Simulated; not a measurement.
# BRu5: a trial structure relaxed, part 2 of 4

The task: take a trial cell of BRu5 to zero force and stress.

DFT PBE, scalar-relativistic, plane waves, PAW.

**3. A loose first relaxation**

Input file input.yaml:

```yaml
crystal:
  lattice:
    - [4.0356864, 0.0, 0.0]
    - [-2.0178432, 3.49500694, 0.0]
    - [0.0, 0.0, 5.47824562]
  atoms:
    - { symbol: B, position: [0.0, 0.0, 0.5] }
    - { symbol: Ru, position: [0.66666667, 0.33333333, 0.79599494] }
    - { symbol: Ru, position: [0.0, 0.0, 0.0] }
    - { symbol: Ru, position: [0.66666667, 0.33333333, 0.20400506] }
    - { symbol: Ru, position: [0.33333333, 0.66666667, 0.20400506] }
    - { symbol: Ru, position: [0.33333333, 0.66666667, 0.79599494] }
basis:
  ecutwfc: 420
kpoints:
  mp_grid: { grid: [6, 6, 4] }
hamiltonian:
  xc: pbe
scf:
  occupations: { method: gaussian, width: 0.1 }
  lower_state_search: "off"
output:
  forces: true
  stress: true
  eigenvalues: true
relax:
  adjacent_minimum: "off"
  f_tol: 0.04
  max_steps: 70
  cell: { stress_tol: 0.4 }
```

Command:

```bash
$ dft run input.yaml --threads 1 --pin off --max-ram 2560MiB --backend cpu --events-out ev --progress --plain --runs-dir out
```

The log of the run:

```text
Warning: RAYON_NUM_THREADS=1 ignored (pool sized by the plan → 1); use --threads N
Engine: dft, x86_64-unknown-linux-gnu
Pseudopotentials: kind: paw
Pseudopotential: B, paw, valence charge 3, recommended cutoff 420 eV (normal), B.paw
Pseudopotential: Ru, paw, valence charge 16, recommended cutoff 420 eV (normal), Ru.paw
Functional definition: PBE
  parameter kappa = 0.804
  parameter beta = 0.06672455060314922
  exchange = pbe_x(kappa = kappa, mu = beta*pi^2/3)
  correlation = pbe_c(beta = beta)
Crystal: 6 atoms, lattice volume = 77.269 Å³
Basis set: ecut = 420 eV, 1519 PW (Γ), exchange–correlation on 54×54×80 points (8 copies of the dense FFT grid, shifted against one another)
Bands: 50, of which v1, the nominal top of the filled ones, is band 42 counted from 1 (41 counted from 0)
Symmetry: 24 space group operations
Space group: P6/mmm (ITA 191), of the structure as read, at distance tolerance 4.3e-5 Å
k-points: 21 of 144
Non-local potential: B, projectors of the file, l = 0: 2, l = 1: 2, l = 2: 1
Non-local potential: Ru, projectors of the file, l = 0: 3, l = 1: 2, l = 2: 2, l = 3: 1
PAW form: soft (Blöchl's): semilocal exchange-correlation on the pseudo side does not see the compensation charge
PAW one-centre angular grid: B, 110 points (default); XC on 64 Gauss nodes
PAW one-centre angular grid: Ru, 590 points (default); XC on 64 Gauss nodes
Initial density: superposition of atomic densities (neutral atoms: chi_scale 0, normalization atom), corrected by the library's trained network
Initial wavefunctions: pseudopotential atomic-orbital guess
Functional: x = pbe(κ = 0.804, μ = 0.2195149727645171), c = pbe(β = 0.06672455060314922)
SCF iter   1: F=—  HF=-29540.762186 eV  |F-HF|=—  |Δ(HF+E_count)|=         —  Δρ=1.63e-2  dr2=3.36e-1  ethr=1.77e-3  ⟨swp⟩=5.6  Hψ=3624  notcnv=0
preconditioner: auto → Kerker (q_TF=auto, 2.761 Å⁻¹)  [metal: Δε(μ)=0.012 eV  Ē_g=5.518 eV  σ=0.100 eV  W_gap=0.07  n_scr=22 (ndim 8)  ℏωp=27.7 eV  f_vac=0.000  D(μ)=8.64/eV (n_scr^D=108)]
SCF iter   2: F=—  HF=-29540.724711 eV  |F-HF|=—  |Δ(HF+E_count)|=   3.75e-2  Δρ=8.45e-3  dr2=1.21e-1  ethr=4.05e-4  ⟨swp⟩=1.0  Hψ=1218  notcnv=0
SCF iter   3: F=—  HF=-29540.706604 eV  |F-HF|=—  |Δ(HF+E_count)|=   1.81e-2  Δρ=1.39e-3  dr2=2.96e-3  ethr=1.45e-4  ⟨swp⟩=2.0  Hψ=1339  notcnv=0
SCF iter   4: F=—  HF=-29540.706064 eV  |F-HF|=—  |Δ(HF+E_count)|=   5.40e-4  Δρ=3.77e-4  dr2=1.96e-4  ethr=3.56e-6  ⟨swp⟩=2.0  Hψ=1659  notcnv=0
SCF iter   5: F=—  HF=-29540.706041 eV  |F-HF|=—  |Δ(HF+E_count)|=   2.37e-5  Δρ=1.16e-4  dr2=1.02e-5  ethr=2.36e-7  ⟨swp⟩=2.0  Hψ=1669  notcnv=0
SCF iter   6: F=—  HF=-29540.706038 eV  |F-HF|=—  |Δ(HF+E_count)|=   2.95e-6  Δρ=3.12e-5  dr2=6.69e-7  ethr=1.23e-8  ⟨swp⟩=2.0  Hψ=1592  notcnv=0
SCF iter   7: F=-29540.706038 eV  HF=-29540.706038 eV  |F-HF|=4.24e-8  |Δ(HF+E_count)|=   3.56e-8  Δρ=9.80e-6  dr2=7.70e-8  ethr=1.20e-10  ⟨swp⟩=9.7  Hψ=4548  notcnv=0
SCF 1 converged in 7 iterations: F = -29540.706038 eV  dr2 = 7.70e-8
relax step   1: F+E_penalty+E_count = -29540.70603778 eV  Δ(F+E_penalty+E_count) = +0.000e0 eV  max|allowed force component| = 5.748e0 eV/Å  Δτ_max = 0.0000 Å  P = +49.214 GPa  Ω = 77.269 Å³  (7 SCF iters, dr2 threshold 1.00e-7 eV, accepted)
Crystal: 6 atoms, lattice volume = 83.118 Å³
Basis set: ecut = 420 eV, 1619 PW (Γ), exchange–correlation on 54×54×80 points (8 copies of the dense FFT grid, shifted against one another)
Initial density: handed on by an earlier stage of this run
Initial wavefunctions: those handed on with the density
SCF iter   1: F=—  HF=-29544.193615 eV  |F-HF|=—  |Δ(HF+E_count)|=         —  Δρ=3.98e-2  dr2=3.14e0  ethr=3.10e-3  ⟨swp⟩=6.2  Hψ=3908  notcnv=0
preconditioner: auto → Kerker (q_TF=auto, 2.728 Å⁻¹)  [metal: Δε(μ)=0.002 eV  Ē_g=4.746 eV  σ=0.100 eV  W_gap=0.01  n_scr=22 (ndim 8)  ℏωp=26.7 eV  f_vac=0.000  D(μ)=10.76/eV (n_scr^D=158)]
SCF iter   2: F=—  HF=-29544.059056 eV  |F-HF|=—  |Δ(HF+E_count)|=   1.35e-1  Δρ=1.84e-2  dr2=7.74e-1  ethr=3.10e-3  ⟨swp⟩=1.0  Hψ=1218  notcnv=0
SCF iter   3: F=—  HF=-29544.009460 eV  |F-HF|=—  |Δ(HF+E_count)|=   4.96e-2  Δρ=2.91e-3  dr2=1.43e-2  ethr=9.32e-4  ⟨swp⟩=1.4  Hψ=1031  notcnv=0  defer=7
SCF iter   4: F=—  HF=-29544.006676 eV  |F-HF|=—  |Δ(HF+E_count)|=   2.78e-3  Δρ=1.04e-3  dr2=1.65e-3  ethr=1.73e-5  ⟨swp⟩=2.0  Hψ=1471  notcnv=0  defer=7
SCF iter   5: F=—  HF=-29544.006473 eV  |F-HF|=—  |Δ(HF+E_count)|=   2.03e-4  Δρ=2.66e-4  dr2=6.92e-5  ethr=1.98e-6  ⟨swp⟩=2.2  Hψ=1364  notcnv=0  defer=7
SCF iter   6: F=—  HF=-29544.006525 eV  |F-HF|=—  |Δ(HF+E_count)|=   5.19e-5  Δρ=9.12e-5  dr2=9.32e-6  ethr=8.34e-8  ⟨swp⟩=2.0  Hψ=1462  notcnv=0  defer=12
SCF iter   7: F=-29544.006525 eV  HF=-29544.006525 eV  |F-HF|=1.60e-7  |Δ(HF+E_count)|=   1.71e-7  Δρ=2.11e-5  dr2=3.01e-7  ethr=7.23e-10  ⟨swp⟩=7.0  Hψ=4278  notcnv=0
SCF 2 converged in 7 iterations: F = -29544.006525 eV  dr2 = 3.01e-7
relax step   2: F+E_penalty+E_count = -29544.00652462 eV  Δ(F+E_penalty+E_count) = -3.300e0 eV  max|allowed force component| = 2.644e0 eV/Å  Δτ_max = 0.1232 Å  P = +0.834 GPa  Ω = 83.118 Å³  energy of the carried Pulay correction = -3.843e-3 eV  (7 SCF iters, dr2 threshold 6.00e-7 eV, accepted)
Crystal: 6 atoms, lattice volume = 79.913 Å³
Basis set: ecut = 420 eV, 1559 PW (Γ), exchange–correlation on 54×54×80 points (8 copies of the dense FFT grid, shifted against one another)
iter 1 solved again at ethr=1.09e-3 eV; its pass at ethr=3.10e-3 eV (dr2=9.02e-1 eV) is discarded
SCF iter   1: F=—  HF=-29545.451037 eV  |F-HF|=—  |Δ(HF+E_count)|=         —  Δρ=2.34e-2  dr2=9.03e-1  ethr=1.09e-3  ⟨swp⟩=1.0  Hψ=4751  notcnv=0
preconditioner: auto → Kerker (q_TF=auto, 2.746 Å⁻¹)  [metal: Δε(μ)=0.008 eV  Ē_g=4.889 eV  σ=0.100 eV  W_gap=0.04  n_scr=22 (ndim 8)  ℏωp=27.2 eV  f_vac=0.000  D(μ)=9.45/eV (n_scr^D=120)]
SCF iter   2: F=—  HF=-29545.397726 eV  |F-HF|=—  |Δ(HF+E_count)|=   5.33e-2  Δρ=1.20e-2  dr2=2.71e-1  ethr=1.09e-3  ⟨swp⟩=1.1  Hψ=1058  notcnv=0
SCF iter   3: F=—  HF=-29545.372154 eV  |F-HF|=—  |Δ(HF+E_count)|=   2.56e-2  Δρ=1.96e-3  dr2=8.60e-3  ethr=3.26e-4  ⟨swp⟩=1.4  Hψ=1082  notcnv=0
SCF iter   4: F=—  HF=-29545.370996 eV  |F-HF|=—  |Δ(HF+E_count)|=   1.16e-3  Δρ=4.62e-4  dr2=1.19e-4  ethr=1.04e-5  ⟨swp⟩=2.0  Hψ=1589  notcnv=0  defer=1
SCF iter   5: F=—  HF=-29545.371065 eV  |F-HF|=—  |Δ(HF+E_count)|=   6.90e-5  Δρ=1.33e-4  dr2=2.03e-5  ethr=1.44e-7  ⟨swp⟩=2.0  Hψ=1825  notcnv=0  defer=1
SCF iter   6: F=—  HF=-29545.371063 eV  |F-HF|=—  |Δ(HF+E_count)|=   2.12e-6  Δρ=3.58e-5  dr2=8.62e-7  ethr=2.45e-8  ⟨swp⟩=2.0  Hψ=1431  notcnv=0  defer=1
SCF iter   7: F=-29545.371063 eV  HF=-29545.371063 eV  |F-HF|=1.17e-8  |Δ(HF+E_count)|=   5.11e-8  Δρ=8.99e-6  dr2=3.69e-8  ethr=7.23e-10  ⟨swp⟩=5.7  Hψ=4197  notcnv=0
SCF 3 converged in 7 iterations: F = -29545.371063 eV  dr2 = 3.69e-8
relax step   3: F+E_penalty+E_count = -29545.37106259 eV  Δ(F+E_penalty+E_count) = -1.365e0 eV  max|allowed force component| = 2.207e0 eV/Å  Δτ_max = 0.1094 Å  P = +0.336 GPa  Ω = 79.913 Å³  energy of the carried Pulay correction = -1.772e-3 eV  (7 SCF iters, dr2 threshold 6.00e-7 eV, accepted)
[... 12 lines left out ...]
relax step   4: F+E_penalty+E_count = -29545.37570381 eV  Δ(F+E_penalty+E_count) = -4.641e-3 eV  max|allowed force component| = 3.090e0 eV/Å  Δτ_max = 0.1643 Å  P = +19.219 GPa  Ω = 75.998 Å³  energy of the carried Pulay correction = +8.743e-4 eV  (7 SCF iters, dr2 threshold 6.00e-7 eV, accepted)
[... 11 lines left out ...]
relax step   5: F+E_penalty+E_count = -29545.81277419 eV  Δ(F+E_penalty+E_count) = -4.371e-1 eV  max|allowed force component| = 6.619e-3 eV/Å  Δτ_max = 0.0546 Å  P = -11.020 GPa  Ω = 83.213 Å³  energy of the carried Pulay correction = -3.903e-3 eV  (6 SCF iters, dr2 threshold 6.00e-7 eV, accepted)
[... 12 lines left out ...]
relax step   6: F+E_penalty+E_count = -29545.96388810 eV  Δ(F+E_penalty+E_count) = -1.511e-1 eV  max|allowed force component| = 8.684e-3 eV/Å  Δτ_max = 0.0013 Å  P = -0.038 GPa  Ω = 79.580 Å³  energy of the carried Pulay correction = -1.552e-3 eV  (6 SCF iters, dr2 threshold 6.00e-7 eV, accepted)
[... 12 lines left out ...]
relax step   7: F+E_penalty+E_count = -29545.96498462 eV  Δ(F+E_penalty+E_count) = -1.097e-3 eV  max|allowed force component| = 9.888e-3 eV/Å  Δτ_max = 0.0025 Å  P = +0.015 GPa  Ω = 79.575 Å³  energy of the carried Pulay correction = -1.549e-3 eV  (6 SCF iters, dr2 threshold 6.00e-7 eV, accepted)
Basis set: ecut = 420 eV, 1523 PW (Γ), exchange–correlation on 60×60×72 points (8 copies of the dense FFT grid, shifted against one another)
Initial wavefunctions: pseudopotential atomic-orbital guess (no wavefunctions were taken with the density)
iter 1 solved again at ethr=2.35e-7 eV; its pass at ethr=3.10e-3 eV (dr2=1.95e-4 eV) is discarded
SCF iter   1: F=—  HF=-29545.967080 eV  |F-HF|=—  |Δ(HF+E_count)|=         —  Δρ=5.23e-4  dr2=1.46e-5  ethr=2.35e-7  ⟨swp⟩=3.0  Hψ=5726  notcnv=0
preconditioner: auto → Kerker (q_TF=auto, 2.748 Å⁻¹)  [metal: Δε(μ)=0.016 eV  Ē_g=4.973 eV  σ=0.100 eV  W_gap=0.09  n_scr=22 (ndim 8)  ℏωp=27.3 eV  f_vac=0.000  D(μ)=4.95/eV (n_scr^D=52)]
SCF iter   2: F=—  HF=-29545.967250 eV  |F-HF|=—  |Δ(HF+E_count)|=   1.70e-4  Δρ=2.63e-4  dr2=3.34e-6  ethr=1.75e-8  ⟨swp⟩=1.0  Hψ=1090  notcnv=0
SCF iter   3: F=—  HF=-29545.967319 eV  |F-HF|=—  |Δ(HF+E_count)|=   6.85e-5  Δρ=1.90e-5  dr2=4.69e-8  ethr=4.02e-9  ⟨swp⟩=2.0  Hψ=1509  notcnv=0
iter 4 did not close the SCF: its close was put off for the readings that it lacked (scf_convergence_deferred on its scf_iter line)
SCF iter   4: F=-29545.967319 eV  HF=-29545.967319 eV  |F-HF|=3.46e-10  |Δ(HF+E_count)|=   2.16e-7  Δρ=1.64e-6  dr2=6.06e-10  ethr=5.66e-11  ⟨swp⟩=2.0  Hψ=1824  notcnv=0
iter 5 did not close the SCF: its close was put off for the readings that it lacked (scf_convergence_deferred on its scf_iter line)
SCF iter   5: F=-29545.967319 eV  HF=-29545.967319 eV  |F-HF|=3.64e-12  |Δ(HF+E_count)|=  3.67e-10  Δρ=3.20e-7  dr2=5.46e-11  ethr=1.00e-12  ⟨swp⟩=2.0  Hψ=1746  notcnv=0
SCF iter   6: F=-29545.967319 eV  HF=-29545.967319 eV  |F-HF|=3.64e-12  |Δ(HF+E_count)|=  7.28e-12  Δρ=7.26e-8  dr2=2.82e-12  ethr=1.00e-12  ⟨swp⟩=1.6  Hψ=2328  notcnv=0
SCF 8 converged in 6 iterations: F = -29545.967319 eV  dr2 = 2.82e-12
relax step   8: F+E_penalty+E_count = -29545.96731884 eV  Δ(F+E_penalty+E_count) = -2.334e-3 eV  max|allowed force component| = 1.013e-2 eV/Å  Δτ_max = 0.0000 Å  P = +0.070 GPa  Ω = 79.575 Å³  stress off target by 1.22e-1 GPa  SCF on the basis re-selected at this cell (its energy is not comparable with the rows above)  (6 SCF iters)
basis re-selected at this cell: Δ(F+E_penalty+E_count) = -2.334e-3 eV, ΔP = +0.055 GPa vs the last step (what re-selecting the basis moved, of the pressure what is left beyond the Pulay correction that the steps carried, after the strain that the cell walked since its last selection, with what the two solves' SCF thresholds leave and, on support functions, any second-order correction that the steps lacked; it is no measure of the basis error at this ecutwfc). The dense FFT grid was sized anew with the basis: this SCF ran on 30×30×36 points, the steps before it on 27×27×40, so part of this shift can come from that change (see relax.cell in the input reference). This SCF's stress stands 1.22e-1 GPa from its target on what of the cell is left free (relax.cell.stress_tol is 4.00e-1 GPa) and its largest allowed force component is 1.01e-2 eV/Å (relax.f_tol is 4.00e-2 eV/Å): within both
SCF converged after 6 iterations
Free energy (F): -29545.967319 eV
Harris-Foulkes:  -29545.967319 eV  (|F-HF|=3.64e-12)
Internal energy: -29545.942580 eV  (E = F + TS)
E sigma→0 (E₀):  -29545.954949 eV
Entropy (-TS):   -0.024739 eV (-4.123 meV/atom)
Fermi energy:    21.119156 eV
--- Per-component energies (eV) ---
  E_band       = -423.057669
  E_kinetic    = 2617.410548
  E_local      = -7323.537056  (includes V_loc(G=0)·N_el)
  E_nonlocal   = 1733.959731
  E_hartree    = 2447.328434
  E_xc         = -981.837944
  E_vxc        = -1230.297752  (∫ρ·V_xc dr)
  E_paw        = -17385.027094  (= ΣΔE_a)
  E_vpaw       = -1115.249255  (= ΣTr[D̂ρ^β])
  E_aug_tail   = -0.000827  (compensation charges beyond the density's cutoff)
  E_ewald      = -10654.238371
  E_smearing   = -0.024739  (= −TS)
  E_closure    = -0.000000  (closes the sum)
  Σ components = -29545.967319   (vs F -29545.967319, Δ=0.00e0)
--- Forces (eV/Å), atoms counted from 1 ---
  atom   1  B      0.00000000     0.00000000     0.00000000
  atom   2  Ru    -0.00000000    -0.00000000     0.01012547
  atom   3  Ru     0.00000000     0.00000000     0.00000000
  atom   4  Ru     0.00000000    -0.00000000    -0.01012547
  atom   5  Ru     0.00000000     0.00000000    -0.01012547
  atom   6  Ru     0.00000000     0.00000000     0.01012547
  max |Σ_I F_I| component: 1.56e-17 eV/Å
--- Stress (GPa, compression-positive) ---
        0.122146      -0.000000       0.000000
        0.000000       0.122146       0.000000
       -0.000000       0.000000      -0.034773
  P = ⅓ Tr σ = 0.0698 GPa (0.698 kbar)
--- Band table (eV; the first three rows and the last of 21) ---
  k-point 0: bands = ["-52.2130", "-52.0355", "-51.9736", "-51.8077", "-51.6937", "-22.7584", "-22.5191", "-22.5174", "-22.5174", "-22.3581", "-22.3581", "-21.8659", "-21.8659", "-21.8151", "-21.5978", "-21.5978", "-21.5074", "-21.5074", "-21.4928", "-21.3504", "11.4846", "14.9512", "15.1642", "15.1642", "15.9604", "16.4330", "16.4330", "16.9623", "17.0363", "17.0363", "17.3472", "17.9550", "17.9550", "18.4827", "18.4827", "19.0435", "19.0435", "20.0208", "20.0208", "20.3614", "20.3614", "21.5044", "21.5044", "21.5581", "22.7789", "22.7789", "23.0764", "24.2902", "24.4801", "24.9828"]
  k-point 1: bands = ["-52.1977", "-52.0521", "-51.9608", "-51.8208", "-51.6927", "-22.6431", "-22.5025", "-22.5025", "-22.4111", "-22.3734", "-22.3734", "-21.8445", "-21.8445", "-21.8154", "-21.6489", "-21.6489", "-21.6210", "-21.4779", "-21.4779", "-21.4695", "11.8190", "15.0221", "15.5365", "15.5365", "15.6438", "16.0281", "16.0281", "17.4658", "17.6718", "17.6718", "17.6723", "17.6723", "17.7159", "18.5984", "18.5984", "18.9287", "18.9287", "19.1116", "19.1116", "20.5490", "21.1838", "21.1838", "21.2389", "21.2389", "22.4596", "22.4596", "22.8059", "23.6711", "24.8376", "25.0710"]
  k-point 2: bands = ["-52.1779", "-52.0732", "-51.9451", "-51.8369", "-51.6918", "-22.4882", "-22.4828", "-22.4828", "-22.3936", "-22.3936", "-22.2653", "-21.8186", "-21.8128", "-21.8128", "-21.7859", "-21.6995", "-21.6995", "-21.6263", "-21.4593", "-21.4593", "12.3096", "14.2540", "15.8123", "15.8123", "16.4103", "16.4103", "16.5393", "16.7071", "16.7071", "17.1897", "18.2156", "18.2156", "18.6860", "18.6860", "18.7298", "18.7298", "18.9584", "18.9584", "19.2406", "19.8055", "20.6779", "20.9069", "20.9069", "21.5167", "21.5167", "22.1595", "22.1595", "22.9764", "25.1496", "25.1496"]
  k-point 20: bands = ["-52.0624", "-52.0624", "-51.9527", "-51.9527", "-51.6985", "-22.6171", "-22.4889", "-22.3737", "-22.3737", "-22.0933", "-22.0933", "-22.0805", "-22.0805", "-21.7773", "-21.7773", "-21.7580", "-21.5921", "-21.5250", "-21.5250", "-21.5200", "12.9201", "15.1011", "15.9250", "15.9250", "16.1197", "16.4413", "16.7604", "16.7604", "17.2898", "17.2898", "17.9314", "17.9314", "18.0867", "18.0867", "18.4771", "19.0485", "19.0485", "19.1590", "19.2028", "19.2028", "20.4097", "21.3750", "21.3750", "21.3914", "22.4937", "22.6258", "22.7923", "22.7923", "22.8125", "22.9181"]
--- Relaxed structure (7 steps of the walk, 7 accepted, 1 SCFs on fresh bases) ---
  F+E_penalty+E_count = -29545.96731884 eV   max|allowed force component| = 1.013e-2 eV/Å   (the final SCF, on the basis selected at the relaxed cell)
  cell:  # Å, volume = 79.5754 Å³
    - [4.279517608123309, 0.0, 0.0]
    - [-2.1397588040616546, 3.706170964577604, 0.0]
    - [0.0, 0.0, 5.017164182605441]
  atoms:
    - { symbol: B, position: [-1.274783027178264e-36, 1.6837694570429922e-35, 0.5] }
    - { symbol: Ru, position: [0.6666666666666666, 0.3333333333333333, 0.7332858393386845] }
    - { symbol: Ru, position: [3.3025755001290077e-35, 1.6837694570429922e-35, 0.0] }
    - { symbol: Ru, position: [0.6666666666666666, 0.3333333333333333, 0.26671416066131565] }
    - { symbol: Ru, position: [0.3333333333333333, 0.6666666666666666, 0.26671416066131565] }
    - { symbol: Ru, position: [0.3333333333333333, 0.6666666666666666, 0.7332858393386845] }
```

Run time: 57 s. Hardware: 1 thread of Intel Xeon at 2.70GHz, shared host; peak memory 0.4 GiB.

The steps of the relaxation:

```
step  energy from step 1 (eV/cell)  largest force component (eV/Å)  pressure (GPa)  volume (Å³)
   1                        0.0000                          5.7479           49.21        77.27
   2                       -3.3005                          2.6445            0.83        83.12
   3                       -4.6650                          2.2066            0.34        79.91
   4                       -4.6697                          3.0899           19.22        76.00
   5                       -5.1067                          0.0066          -11.02        83.21
   6                       -5.2578                          0.0087           -0.04        79.58
   7                       -5.2589                          0.0099            0.01        79.58
   8                       -5.2613                          0.0101            0.07        79.58
```

Step 1 is the start. Step 8 repeats the geometry before it on a plane-wave basis chosen anew for that cell, so its energy need not be comparable with the rows above.

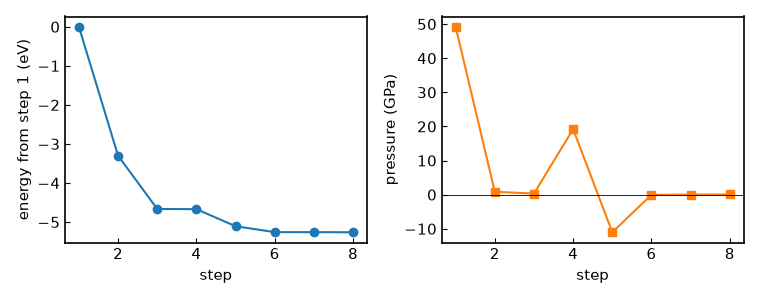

Energy and pressure along the relaxation.

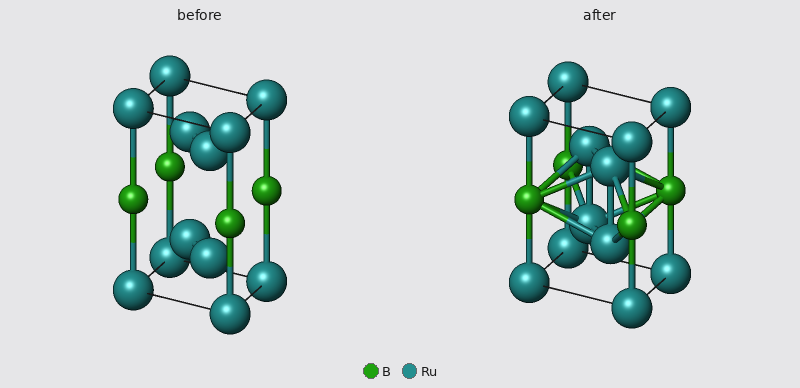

Before and after, at one scale.

|  | before | after | change |
| --- | --- | --- | --- |
| a (Å) | 4.036 | 4.280 | +6.0 % |
| b (Å) | 4.036 | 4.280 | +6.0 % |
| c (Å) | 5.478 | 5.017 | -8.4 % |
| volume (Å³/atom) | 12.88 | 13.26 | +3.0 % |
| shortest distance (Å) | 2.235 | 2.341 | +4.7 % |
| space group (0.01 Å) | P6/mmm | P6/mmm | same |

Forces and stress were held to the start's 24 operations: a distortion of lower symmetry was not tested.

**4. Spin check on a coarse mesh**

Input file input.yaml:

```yaml
crystal:
  lattice:
    - [4.2795176081, 0.0, 0.0]
    - [-2.1397588041, 3.7061709646, 0.0]
    - [0.0, 0.0, 5.0171641826]
  atoms:
    - { symbol: B, position: [0.0, 0.0, 0.5] }
    - { symbol: Ru, position: [0.6666666667, 0.3333333333, 0.7332858393], spin: 1.0 }
    - { symbol: Ru, position: [0.0, 0.0, 0.0], spin: 1.0 }
    - { symbol: Ru, position: [0.6666666667, 0.3333333333, 0.2667141607], spin: 1.0 }
    - { symbol: Ru, position: [0.3333333333, 0.6666666667, 0.2667141607], spin: 1.0 }
    - { symbol: Ru, position: [0.3333333333, 0.6666666667, 0.7332858393], spin: 1.0 }
basis:
  ecutwfc: 420
kpoints:
  mp_grid: { grid: [6, 6, 4] }
hamiltonian:
  xc: pbe
scf:
  occupations: { method: gaussian, width: 0.1 }
  lower_state_search: "off"
output:
  forces: true
  stress: true
  eigenvalues: true
  populations: true
magnetization:
  spin_polarized: true
```

Command:

```bash
$ dft run input.yaml --threads 1 --pin off --max-ram 2560MiB --backend cpu --events-out ev --progress --plain --runs-dir out
```

The log of the run (excerpt; [...] marks lines left out):

```text
[...]
SCF converged after 17 iterations
Magnetization: 0.0000 μB (41.5000 up, 41.5000 down)
Absolute magnetization: 0.0000 μB (∫|ρ↑−ρ↓|, with the PAW one-centre terms)
Spin contamination: 0.0000 ħ² per cell (⟨S²⟩ above its minimum at these occupations)
[...]
       -0.000000       0.122157       0.000000
        0.000000       0.000000      -0.034765
  P = ⅓ Tr σ = 0.0698 GPa (0.698 kbar)
--- Band table (eV; the first three rows and the last of 42) ---
[...]
--- Löwdin populations: 6 sites ---
  site symbol       q [e]    m [muB]
     0      B      3.7334     0.0000
     1     Ru     15.7605    -0.0000
     2     Ru     15.8649     0.0000
     3     Ru     15.7605    -0.0000
     4     Ru     15.7605    -0.0000
     5     Ru     15.7605    -0.0000
  spilling = 0.004336 (of n_electrons = 83.000000)
```

It took 27 s on 1 thread of Intel Xeon at 2.70GHz, shared host; peak memory 0.45 GiB.

By site:

| atom | Löwdin electrons |
| --- | --- |
| B1 | 3.73 |
| Ru2 | 15.76 |
| Ru3 | 15.86 |
| Ru4 | 15.76 |
| Ru5 | 15.76 |
| Ru6 | 15.76 |

The Löwdin counts miss 0.36 of the 83 electrons, which the atomic orbitals do not span, so they are no charges.

The same cell is solved with trial moments on Ru. The largest site moment that stays is 0.00 μB and the cell's total 0.00 μB. The workflow keeps spin only above 0.25 μB on a site, so the next run goes without spin.

[end of part 2 of 4]
